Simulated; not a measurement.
# GeSb₂Te₄: simulated valence spectra at two photon energies

GeSb₂Te₄, trigonal, space group R3̄m (No. 166); a = 4.319 Å and c = 39.684 Å. An r²SCAN calculation by the program (a plane-wave cutoff of 500 eV and 10 × 10 × 10 k-points); the density of states was taken on 16 × 16 × 16 k-points. Each shell's density of states is weighted with its atomic cross section and its angular factor (linearly polarised light, analyser at 0°) and broadened (Gaussian of 0.3 eV, Lorentzian of 0.1 eV growing by 0.03 eV per eV of depth).

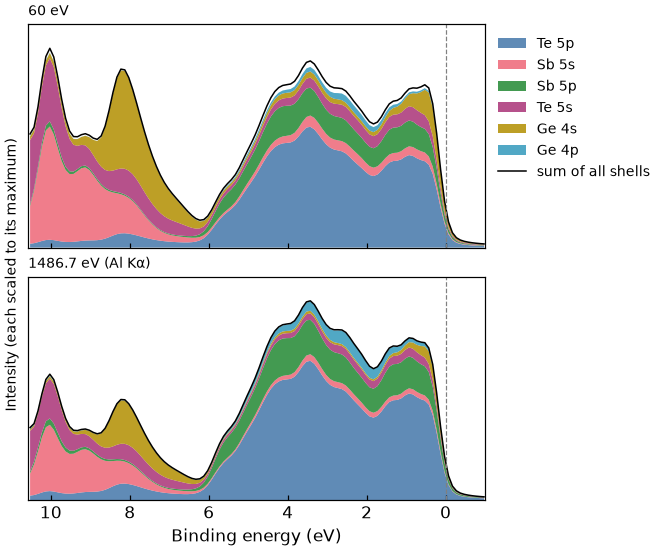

At 60 eV the plotted intensity is a mix of Te 5p (40 %), Sb 5s (18 %) and Ge 4s (14 %). At 1486.7 eV the plotted intensity is a mix of Te 5p (52 %), Sb 5p (15 %) and Sb 5s (12 %). The share of Te 5p grows the most on going to the higher photon energy. Other strong lines lie outside the plot: Te 5s at 11.1 eV and Ge 3d at 25.3 eV. Measured levels of such inner shells lie deeper.

Measured spectra hold satellites and a background too, and their peaks are shifted by self-energy effects. By the usual oxidation states every shell is full or empty here, so r²SCAN may have closed a gap that the real material has. The run has no spin–orbit coupling, which matters for Te and Sb.

Measured cost: 4.4 min on 4 threads of Arm Neoverse V1, shared host (SCF, bands and DOS, r2SCAN, GeSb2Te4, 7 atoms, k-mesh 10×10×10, cutoff 500 eV, dense mesh 16×16×16).
